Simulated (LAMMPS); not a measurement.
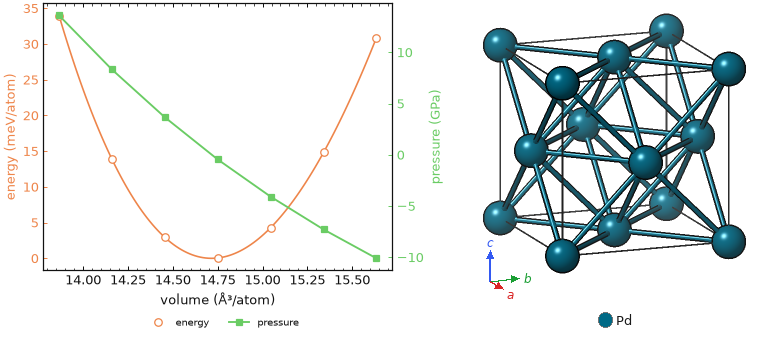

The plot gives the computed energy and pressure against volume for Pd, space group Fm-3m (No. 225). The conventional cell is drawn beside the plot.

Starting cell:
```xyz
1
Lattice="0.0000 1.9465 1.9465 1.9465 0.0000 1.9465 1.9465 1.9465 0.0000" Properties=species:S:1:pos:R:3 pbc="T T T"
Pd    0.0000    0.0000    0.0000
```

Method: interatomic potential or force field; energies at scaled volumes of the given cell, shape and fractions fixed unless a setting frees them, counted from the fit's minimum, third-order Birch-Murnaghan fit (LAMMPS 22 Jul 2025 update 4).

- method: EAM
- potentials: Pd_u3.eam

Q: How stiff is the solid, and where is its volume at rest?

A: A third-order Birch–Murnaghan fit gives V0 = 14.72 Å³/atom, B0 = 196 GPa and B′ = 5.2.

Q: How does the pressure vary with volume?

A: It falls from 13.61 GPa at volume 13.865 Å³/atom to −10.10 GPa at 15.635 Å³/atom, and changes sign near 14.72 Å³/atom.

The LAMMPS run behind this needed 0.15 s of wall time on one thread of Arm Neoverse V2. Command: `lmp -in in.lammps -log none -nocite`. The host was shared, so the time is rough.
